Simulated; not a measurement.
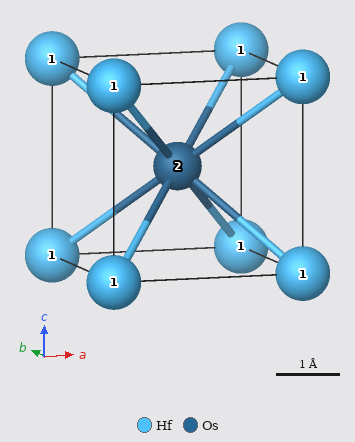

*The structure as given in the input (ball-and-stick view of the cell of the calculation, seen slightly off an axis; atoms are numbered from 1 in the order of the input). An atom can appear more than once, as a periodic image.*

Near neighbours in the periodic cell (some may lie outside the picture): Hf has 8 Os at 2.77 Å; Os has 8 Hf at 2.77 Å.

# HfOs: single-point calculation

The run: single-point calculation of HfOs (Pm-3m, 2 atoms in the cell). Method and program: DFT, LDA, all-electron LAPW, Ueff = 1 eV on Hf d, no spin polarisation.

The structure derives from an entry of the Crystallography Open Database. Figures and captions count atoms from 1; the log counts them from 0 in places.

### Log
```
Hf: projections on atomic orbitals take those of the free atom 1s2 2s2 2p6 3s2 3p6 3d10 4s2 4p6 4d10 4f14 5s2 5p6 5d2 6s2, of charge +0.00 (hamiltonian.pseudopotentials.projection_atoms)
Os: projections on atomic orbitals take those of the free atom 1s2 2s2 2p6 3s2 3p6 3d10 4s2 4p6 4d10 4f14 5s2 5p6 5d6 6s2, of charge +0.00 (hamiltonian.pseudopotentials.projection_atoms)
LAPW: plane waves up to 8.591 Å⁻¹, error target 1.0e-3 eV per atom; small_component_spin mean_spin; Hf in spheres of 1.407 Å, 42 of its electrons in bands, Dirac shells []; Os in spheres of 1.363 Å, 40 of its electrons in bands, Dirac shells [] (how accurate: hamiltonian.pseudopotentials.lapw.basis_error, Limitations)
Engine: dft, x86_64-unknown-linux-gnu
Pseudopotentials: kind: all_electron
Pseudopotential: Hf, LAPW, valence charge 42, lapw/all_electron/scalar/gaussian/Hf, Koelling and Harmon's equation, gaussian nucleus
Pseudopotential: Os, LAPW, valence charge 40, lapw/all_electron/scalar/gaussian/Os, Koelling and Harmon's equation, gaussian nucleus
Functional definition: SPW92
  exchange = slater_x
  correlation = pw_c
Crystal: 2 atoms, lattice volume = 32.718 Å³
Basis set: ecut = 281.2136085505655 eV, 365 PW (Γ), exchange–correlation at level 2
Bands: 50, of which v1, the nominal top of the filled ones, is band 41 counted from 1 (40 counted from 0)
Symmetry: 48 space group operations
Space group: Pm-3m (ITA 221), of the structure as read, at distance tolerance 3.2e-5 Å
k-points: 56 of 1000
Non-local potential: Hf, projectors of the file, none
Non-local potential: Os, projectors of the file, none
Initial density: superposition of atomic densities (chi_scale 0.1, normalization cell, long waves kept (reshape's long-wave potential 0.00 eV rms))
Initial wavefunctions: plane waves of lowest kinetic energy (no species holds an atomic orbital)
Functional: x = slater, c = lda
iter 1 solved again at ethr=7.81e-4 eV; its pass at ethr=1.00e-1 eV (dr2=6.40e-1 eV) is discarded
SCF iter   1: F=—  HF=-879166.525486 eV  |F-HF|=—  |Δ(HF+E_count)|=         —  Δρ=3.63e-2  dr2=6.40e-1  ethr=7.81e-4  ⟨swp⟩=2.6  Hψ=16840  notcnv=0
preconditioner: auto → Kerker (q_TF=auto, 3.180 Å⁻¹)  [metal: Δε(μ)=0.061 eV  Ē_g=31.667 eV  σ=0.080 eV  W_gap=0.18  n_scr=18 (ndim 8)  ℏωp=46.8 eV  f_vac=0.000  D(μ)=0.42/eV (n_scr^D=0)]
SCF iter   2: F=—  HF=-879166.250006 eV  |F-HF|=—  |Δ(HF+E_count)|=   2.75e-1  Δρ=1.79e-2  dr2=1.22e-1  ethr=7.81e-4  ⟨swp⟩=2.0  Hψ=8649  notcnv=0
SCF iter   3: F=—  HF=-879166.237969 eV  |F-HF|=—  |Δ(HF+E_count)|=   1.20e-2  Δρ=1.56e-2  dr2=1.47e-1  ethr=1.49e-4  ⟨swp⟩=2.0  Hψ=8210  notcnv=0
SCF iter   4: F=—  HF=-879166.203305 eV  |F-HF|=—  |Δ(HF+E_count)|=   3.47e-2  Δρ=6.02e-3  dr2=1.44e-2  ethr=1.49e-4  ⟨swp⟩=2.0  Hψ=7590  notcnv=0
SCF iter   5: F=—  HF=-879166.214746 eV  |F-HF|=—  |Δ(HF+E_count)|=         —  Δρ=5.89e-3  dr2=2.49e-2  ethr=1.76e-5  ⟨swp⟩=2.0  Hψ=8209  notcnv=0
the basis was enlarged: its passes take 524.8 KiB over the memory plan, 1 of 1 planned eigensolver slots
SCF iter   6: F=—  HF=-879166.203407 eV  |F-HF|=—  |Δ(HF+E_count)|=   1.13e-2  Δρ=1.85e-3  dr2=2.25e-3  ethr=1.76e-5  ⟨swp⟩=2.0  Hψ=8027  notcnv=0
SCF iter   7: F=—  HF=-879166.202867 eV  |F-HF|=—  |Δ(HF+E_count)|=   5.39e-4  Δρ=8.86e-4  dr2=4.01e-4  ethr=2.74e-6  ⟨swp⟩=2.0  Hψ=8210  notcnv=0
SCF iter   8: F=—  HF=-879166.202801 eV  |F-HF|=—  |Δ(HF+E_count)|=   6.65e-5  Δρ=3.96e-4  dr2=5.27e-5  ethr=4.89e-7  ⟨swp⟩=2.0  Hψ=8209  notcnv=0
iter 9 solved again at ethr=1.92e-9 eV; its pass at ethr=6.43e-8 eV (dr2=1.57e-6 eV) is discarded
SCF iter   9: F=—  HF=-879166.202798 eV  |F-HF|=—  |Δ(HF+E_count)|=   2.93e-6  Δρ=7.84e-5  dr2=1.58e-6  ethr=1.92e-9  ⟨swp⟩=2.0  Hψ=13896  notcnv=0
SCF iter  10: F=—  HF=-879166.202798 eV  |F-HF|=—  |Δ(HF+E_count)|=   1.33e-7  Δρ=1.68e-5  dr2=6.14e-8  ethr=1.92e-9  ⟨swp⟩=2.0  Hψ=8208  notcnv=0
SCF iter  11: F=—  HF=-879166.202798 eV  |F-HF|=—  |Δ(HF+E_count)|=   2.91e-9  Δρ=6.03e-6  dr2=1.20e-8  ethr=7.49e-11  ⟨swp⟩=2.0  Hψ=8208  notcnv=0
SCF iter  12: F=—  HF=-879166.202798 eV  |F-HF|=—  |Δ(HF+E_count)|=   1.75e-9  Δρ=1.70e-6  dr2=9.60e-10  ethr=1.46e-11  ⟨swp⟩=2.0  Hψ=8208  notcnv=0
SCF iter  13: F=—  HF=-879166.202798 eV  |F-HF|=—  |Δ(HF+E_count)|=  4.66e-10  Δρ=7.00e-7  dr2=2.13e-10  ethr=1.13e-11 (applied; sched 1.17e-12)  ⟨swp⟩=2.0  Hψ=8208  notcnv=0
SCF iter  14: F=—  HF=-879166.202798 eV  |F-HF|=—  |Δ(HF+E_count)|=  1.16e-10  Δρ=2.25e-7  dr2=2.62e-11  ethr=1.13e-11 (applied; sched 1.00e-12)  ⟨swp⟩=2.0  Hψ=8208  notcnv=0
SCF iter  15: F=—  HF=-879166.202798 eV  |F-HF|=—  |Δ(HF+E_count)|=  1.16e-10  Δρ=4.99e-8  dr2=4.85e-13  ethr=1.13e-11 (applied; sched 1.00e-12)  ⟨swp⟩=2.0  Hψ=8208  notcnv=0
SCF iter  16: F=-879166.202798 eV  HF=-879166.202798 eV  |F-HF|=5.82e-10  |Δ(HF+E_count)|=   1.16e-9  Δρ=4.05e-8  dr2=3.48e-13  ethr=1.13e-11 (applied; sched 1.00e-12)  ⟨swp⟩=2.0  Hψ=8208  notcnv=0
SCF 1 converged in 16 iterations: F = -879166.202798 eV  dr2 = 3.48e-13
```

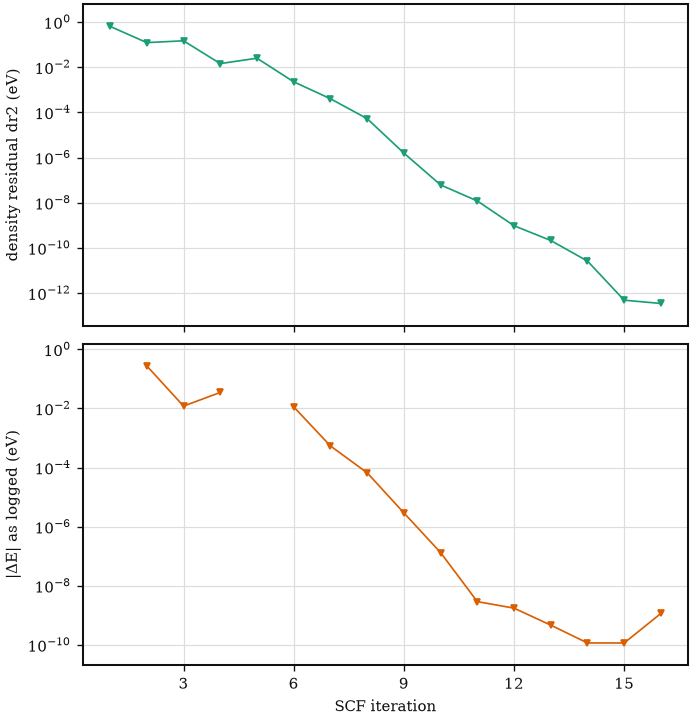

*Convergence of the self-consistent field: density residual dr2 and size of the energy change against the SCF iteration.*

The residual falls almost steadily, with no more than small rises.

```
NSCF: frozen V_eff on 165 k-points
the basis was enlarged: its passes take 12.6 MiB over the memory plan, 1 of 1 planned eigensolver slots
NSCF: frozen V_eff on 165 k-points
SCF converged after 16 iterations
Free energy (F): -879166.202798 eV
Harris-Foulkes:  -879166.202798 eV  (|F-HF|=5.82e-10)
Internal energy: -879166.196331 eV  (E = F + TS)
E sigma→0 (E₀):  -879166.199565 eV
Entropy (-TS):   -0.006466 eV (-3.233 meV/atom)
Fermi energy:    27.734904 eV
--- Per-component energies (eV) ---
  E_band       = -6251.767629
  E_kinetic    = 984959.664885
  E_xc         = -17162.168172
  E_hubbard    = 1.078038  (on-site DFT+U / exact-exchange correction)
  E_vhub       = 0.569598  (the Hubbard potential's part of the band-sum identity)
  E_electrostatic = -1846964.771082  (all electrons and nuclei)
  E_smearing   = -0.006466  (= −TS)
  E_closure    = 0.000000  (closes the sum)
  E_atoms      = -879145.339698  (free atoms, spherical and without spin; not in F)
  Σ components = -879166.202798   (vs F -879166.202798, Δ=0.00e0)
  Basis errors (estimates in eV, not in F): energy 2.6e-4 per atom: plane waves 2.3e-4 (1.2e-4 summed), levels above the bands 1.3e-65, relativity 1.1e-8, radial functions 3.3e-5, core shells 7.2e-7; eigenvalues (radial functions only) 3.0e-6; not estimated: angular momenta, meshes, grids; target (lapw.basis_error) 1.0e-3; muffin-tin radii Hf 1.407 Å, Os 1.363 Å
--- Forces (eV/Å), atoms counted from 1 ---
  atom   1  Hf    -0.00000000     0.00000000    -0.00000000
  atom   2  Os    -0.00000000     0.00000000    -0.00000000
  max |Σ_I F_I| component: 8.41e-30 eV/Å
--- Stress (GPa, compression-positive) ---
        1.245375       0.000000       0.000000
        0.000000       1.245375       0.000000
        0.000000       0.000000       1.245375
  P = ⅓ Tr σ = 1.2454 GPa (12.454 kbar)
--- Band table (eV; the first three rows and the last of 56) ---
  k-point 0: bands = ["-344.8115", "-344.8115", "-344.8115", "-238.9998", "-238.9998", "-238.9226", "-238.9226", "-238.9226", "-173.1995", "-173.1995", "-173.1861", "-173.1861", "-173.1861", "-58.3518", "-34.1672", "-18.9987", "-18.9987", "-18.9987", "-18.9545", "-18.9545", "-18.9545", "-18.8994", "-17.7323", "-17.7323", "-17.7323", "-2.7298", "-2.7298", "-2.7298", "15.8722", "15.8722", "15.8722", "15.8857", "15.8857", "15.8857", "15.8981", "18.3828", "22.0551", "22.0551", "25.9752", "25.9752", "25.9752", "30.2290", "30.2290", "33.9334", "33.9334", "33.9334", "35.9500", "35.9500", "35.9500", "42.3893"]
  k-point 1: bands = ["-344.8115", "-344.8115", "-344.8115", "-238.9998", "-238.9998", "-238.9226", "-238.9226", "-238.9226", "-173.1995", "-173.1995", "-173.1861", "-173.1861", "-173.1861", "-58.3515", "-34.1656", "-18.9989", "-18.9987", "-18.9987", "-18.9545", "-18.9544", "-18.9544", "-18.8995", "-17.7409", "-17.7309", "-17.7309", "-2.7765", "-2.7291", "-2.7291", "15.8687", "15.8734", "15.8734", "15.8806", "15.8863", "15.8863", "15.8959", "18.6246", "22.1677", "22.2392", "25.9449", "25.9449", "26.0524", "29.9053", "30.3319", "32.8032", "32.8032", "33.7370", "35.1670", "37.3231", "37.3231", "42.6938"]
  k-point 2: bands = ["-344.8115", "-344.8115", "-344.8115", "-238.9998", "-238.9998", "-238.9226", "-238.9226", "-238.9226", "-173.1996", "-173.1995", "-173.1861", "-173.1861", "-173.1861", "-58.3507", "-34.1605", "-18.9994", "-18.9986", "-18.9986", "-18.9545", "-18.9543", "-18.9543", "-18.8995", "-17.7635", "-17.7272", "-17.7272", "-2.8972", "-2.7274", "-2.7274", "15.8597", "15.8680", "15.8741", "15.8741", "15.8902", "15.8902", "15.8902", "19.3189", "22.4955", "22.7203", "25.8799", "25.8799", "26.2688", "29.0756", "30.4877", "31.3076", "31.3076", "33.2238", "33.7554", "39.5431", "39.5431", "43.4344"]
  k-point 55: bands = ["-344.8115", "-344.8115", "-344.8115", "-238.9998", "-238.9998", "-238.9226", "-238.9226", "-238.9226", "-173.1995", "-173.1995", "-173.1861", "-173.1861", "-173.1861", "-58.3423", "-34.1107", "-19.0005", "-19.0005", "-19.0005", "-18.9536", "-18.9536", "-18.9536", "-18.8997", "-17.8078", "-17.8078", "-17.8078", "-3.1016", "-3.1016", "-3.1016", "15.8617", "15.8668", "15.8668", "15.8668", "15.9039", "15.9039", "15.9039", "24.3640", "24.3640", "24.3640", "25.5625", "25.5625", "25.5625", "28.2866", "28.2866", "32.0931", "34.2102", "34.2102", "36.3781", "38.8699", "38.8699", "38.8699"]
Occupation matrices written to [file]
--- Fermi surface from the table of eigenstates, both spin states counted (twice the sheets' area in a run without spin) ---
  How far the three rows differ hints at the mesh's error and does not bound it.
  reading                E - E_F (eV)   area (Å⁻²)  resistivity times mean free path along x, y, z (Ω·m²), under one mean free path over the surface
  by tetrahedra               -0.1168       13.548  2.2565e-15  2.2565e-15  2.2565e-15
  by the states' slopes       -0.0897       13.506  2.2635e-15  2.2635e-15  2.2635e-15
  on every second point       -0.1583        8.389  3.6441e-15  3.6441e-15  3.6441e-15
```

This output came from the following input.

### Input file
```yaml
crystal:
  lattice:
    - [3.19836840856, 0.0, 0.0]
    - [0.0, 3.19836840856, 0.0]
    - [0.0, 0.0, 3.19836840856]
  atoms:
    - { symbol: Hf, position: [0.0, 0.0, 0.0] }
    - { symbol: Os, position: [0.5, 0.5, 0.5] }
kpoints:
  mp_grid: { grid: [10, 10, 10] }
scf:
  occupations: { method: fermi_dirac, width: 0.08 }
hamiltonian:
  xc: lda
  pseudopotentials: { kind: all_electron, lapw: { basis_error: 0.001 } }
  hubbard: { sites: [{ species: Hf, l: d, u_eff: 1.0 }], double_counting: fll }
output:
  forces: true
  stress: true
  eigenvalues: true
  eigenstates:
    nscf_kmesh: { grid: [16, 16, 16] }
    de_dk: true
    e_range: [-14, 14]
  optics:
    e_range: [0, 30]
    de: 0.2
    sigma: 0.1
    bands: { spectra_wanted_up_to: 30 }
    nscf_kmesh: { grid: [16, 16, 16] }
    drude_damping: 0.03
checkpoint:
  write: ck
  write_wavefunctions: false
accuracy: low
```

Command:
```bash
dft run input.yaml --threads 1 --pin off --max-ram 3072MiB --backend cpu --events-out ev --progress --plain --runs-dir out
```

### Results in brief

| quantity | value |
| --- | --- |
| outcome | converged |
| space group (tolerance 0.01 Å) | Pm-3m (221) |
| electrons in bands (core shells apart) | 82 |
| free energy | −879166.2028 eV |
| Fermi energy | 27.735 eV |
| pressure | 1.25 GPa |
| largest force (length of the vector) | under 0.001 eV/Å |
| hardware | 1 thread of AMD EPYC (Zen 5), 64 GiB of memory available, shared host |
| wall time | 2.4 min |
| peak memory | 0.86 GiB |

Settings chosen away from the usual ones: accuracy = "low", hamiltonian.hubbard = {"sites": [{"species": "Hf", "l": "d", "u_eff": 1.0}], "double_counting": "fll"}. These settings are looser than, or depart from, a standard set-up, so the numbers are not reference values for this system. The program warns: the optical spectrum is taken on partly filled bands. The input asks for low accuracy. Spin–orbit coupling is left out, which matters for Hf and Os.
